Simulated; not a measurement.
**Si₂N (doublet): trial inputs and their diagnosis at a displaced geometry (v2)**

3 inputs are run for Si₂N (doublet) as typed; the log has to tell whether the result can be used and what must change.

Program: an electronic-structure code, Gaussian basis. Level of theory: the settings change from run to run. These are calculated values, not measurements.

23 further runs of the same task are left out: 9 that didn't finish, 14 set aside as unsound or not needed.

## (1) The system

The geometry is a PBE0/def2-TZVP stationary point (not a proven minimum) with its atoms shifted at random (size 0.100 Å).

3 atoms, charge 0, spin multiplicity 2.

Atoms are counted from 1 here; the program's logs count them from 0.

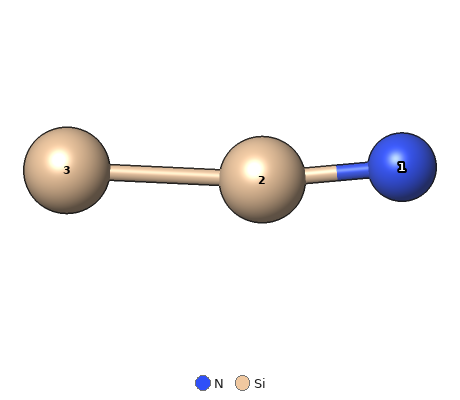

The geometry (nitrogen blue, silicon light orange); atoms are numbered from 1 in the order of the file.

## (2) Input 1

Input file in.yaml:

```yaml
crystal:
  periodic: [false, false, false]
  atoms:
    - {symbol: N, position_ang: [0.084376, 0.005225, -1.834136]}
    - {symbol: Si, position_ang: [-0.080498, 0.013599, -0.215942]}
    - {symbol: Si, position_ang: [-0.003878, -0.018825, 2.050078]}
basis:
  gaussian: {orbitals: cc-pVDZ}
magnetization: {spin_polarized: false, initial_magnetization: 1}
correlation: {method: sc_nevpt2, electrons: outside_noble_gas, active_space: {window: {electrons: 1, orbitals: 2}, states: [{multiplicity: 2, weights: [0.5, 0.5, 0.5]}], root: 2}}
accuracy: high
```

Run with:

```sh
$ dft run in.yaml --threads 1 --pin off --events-out ev --progress --plain --max-ram 2393MiB
```

What it wrote:

```text
Functional definition: HF
  name "HF"
  cite "Fock, Z. Phys. 61, 126 (1930) doi:10.1007/BF01340294"
  parent pbe
  exchange = exact_x
  correlation = 0
990 factors; integrals over basis functions are off by at most 3.3e-9 eV
mean field evaluation 1: about -17189.9357 eV, gradient 5.5e1 eV
mean field evaluation 2: about -17189.9483 eV, gradient 5.5e1 eV
mean field evaluation 4: about -17199.4663 eV, gradient 1.0e1 eV
mean field evaluation 8: about -17200.4688 eV, gradient 8.0e-1 eV
mean field evaluation 16: about -17200.5247 eV, gradient 4.1e-8 eV
mean field evaluation 32: about -17199.7997 eV, gradient 1.9e-8 eV
mean field evaluation 64: about -17199.8049 eV, gradient 1.2e-1 eV
mean field evaluation 96: about -17200.5121 eV, gradient 6.9e-8 eV
mean field evaluation 128: about -17200.6512 eV, gradient 7.5e-5 eV
mean field evaluation 160: about -17194.0645 eV, gradient 2.9e1 eV
mean field evaluation 192: about -17199.7997 eV, gradient 2.0e-4 eV
mean field evaluation 224: about -17200.6510 eV, gradient 4.4e-4 eV
mean field evaluation 256: about -17200.5122 eV, gradient 5.8e-2 eV
mean field evaluation 288: about -17200.3952 eV, gradient 4.0e0 eV
mean field evaluation 320: about -17200.6508 eV, gradient 1.6e-1 eV
mean field evaluation 352: about -17197.0802 eV, gradient 8.8e0 eV
mean field evaluation 384: about -17200.5121 eV, gradient 3.4e-3 eV
mean field evaluation 416: about -17199.7980 eV, gradient 1.0e-1 eV
mean field evaluation 448: about -17200.5247 eV, gradient 2.4e-2 eV
mean field -17200.65124429 eV, -632.1122742074 hartree, gradient 6.7e-8 eV, S^2 0.750000; 22 other end points of the search recorded, 0 dependent functions left out
reference -17200.65124429 eV, -632.1122742074 hartree; 18, 17 occupied and 32, 33 virtual orbitals, 990 factors
Error: 3 states are sought, and the space of determinants holds 2 states of this symmetry and spin
```

Wall time 15 s (1 thread of Arm Neoverse V1, shared host).

Diagnosis: The run stopped with an error. It says: «3 states are sought, and the space of determinants holds 2 states of this symmetry and spin». Cure: ask for fewer states or enlarge the space.

## (3) Input 2

Input file in.yaml:

```yaml
crystal:
  periodic: [false, false, false]
  atoms:
    - {symbol: N, position_ang: [0.084376, 0.005225, -1.834136]}
    - {symbol: Si, position_ang: [-0.080498, 0.013599, -0.215942]}
    - {symbol: Si, position_ang: [-0.003878, -0.018825, 2.050078]}
basis:
  gaussian: {orbitals: 6-31G}
magnetization: {spin_polarized: false, initial_magnetization: 1}
correlation: {method: sc_nevpt2, electrons: outside_noble_gas}
```

The command is unchanged.

What it wrote:

```text
Error: this correlation method needs an active space: name one as the reference
```

Run time: 0.03 s. Hardware: 1 thread of Arm Neoverse V1, shared host.

What is wrong: The run was refused. This method needs an active space and has none. Fix: add an active_space block.

## (4) Input 3

Input file in.yaml:

```yaml
crystal:
  periodic: [false, false, false]
  atoms:
    - {symbol: N, position_ang: [0.159445, 0.009874, -3.465967]}
    - {symbol: Si, position_ang: [-0.152117, 0.025698, -0.408066]}
    - {symbol: Si, position_ang: [-0.007328, -0.035574, 3.874032]}
basis:
  gaussian: {orbitals: STO-3G}
magnetization: {spin_polarized: true, initial_magnetization: 1}
hamiltonian: {xc: {name: B3LYP}}
correlation: {method: bccd_t, electrons: valence}
```

The command is unchanged.

What it wrote:

```text
Functional definition: B3LYP
  name "B3LYP"
  cite "Stephens, Devlin, Chabalowski & Frisch, J. Phys. Chem. 98, 11623 (1994) doi:10.1021/j100096a001"
  cite "Becke, Phys. Rev. A 38, 3098 (1988) doi:10.1103/PhysRevA.38.3098"
  cite "Lee, Yang & Parr, Phys. Rev. B 37, 785 (1988) doi:10.1103/PhysRevB.37.785"
  cite "Vosko, Wilk & Nusair, Can. J. Phys. 58, 1200 (1980) doi:10.1139/p80-159"
  parameter a0 = 0.2
  parameter ax = 0.72
  parameter ac = 0.81
  exchange = (1 - a0 - ax)*slater_x + ax*b88_x + a0*exact_x
  correlation = (1 - ac)*vwn_rpa_c + ac*lyp_c
241 factors; integrals over basis functions are off by at most 2.0e-5 eV
mean field evaluation 1: about -16955.3034 eV, gradient 2.9e1 eV
mean field evaluation 2: about -16955.3044 eV, gradient 2.9e1 eV
mean field evaluation 4: about -16861.3416 eV, gradient 3.2e1 eV
mean field evaluation 8: about -17020.4102 eV, gradient 1.1e1 eV
mean field evaluation 16: about -17028.1276 eV, gradient 3.7e-2 eV
mean field evaluation 32: about -17028.1303 eV, gradient 2.8e-10 eV
mean field evaluation 64: about -17028.1114 eV, gradient 2.5e-2 eV
mean field evaluation 96: about -17028.1755 eV, gradient 1.5e-6 eV
mean field evaluation 128: about -17028.1302 eV, gradient 1.4e-3 eV
mean field evaluation 160: about -17028.5507 eV, gradient 5.9e-4 eV
mean field evaluation 192: about -17028.5497 eV, gradient 8.6e-2 eV
mean field evaluation 224: about -17028.1745 eV, gradient 3.4e-1 eV
mean field evaluation 256: about -17011.6551 eV, gradient 1.9e1 eV
mean field -17028.55069789 eV, -625.7876957812 hartree, gradient 6.3e-10 eV, S^2 3.522167; 15 other end points of the search recorded, 0 dependent functions left out
11 core orbitals not correlated: weight in the atoms' cores, before any rotation towards them, 1.000 or more for the frozen orbitals, at most 0.000 for the correlated occupied ones
[... 1 line left out ...]
second order -0.46872842 eV of doubles, -0.37964716 eV of singles
[... 342 lines left out ...]
Error: not converged in 300 cycles: update norm 6.219e-3, energy change -2.996e-2 eV, smallest ratio of the change in the update to the step in singles and doubles: 1.5e-4
```

Run time: 21 s. Hardware: 1 thread of Arm Neoverse V1, shared host.

What is wrong: The run did not converge. The coordinates are scaled by the bohr-ångström factor. The shortest distance is 3.07 Å, against 1.63 Å in the geometry of step 1. Fix: restore the coordinates in ångström.

## (5) Summary

```tsv
input	level	ended	cause	time
1	NEVPT2(1,2)/cc-pVDZ	stopped by an error	3 states are sought, and the space of determinants holds 2 states of this symmetry and spin	15 s
2	'sc_nevpt2'/6-31G	refused	this method needs an active space and has none	0.03 s
3	BCCD(T)/STO-3G	not converged	the coordinates are scaled by the bohr-ångström factor	21 s
```

1 stopped by an error, 1 refused, 1 not converged.
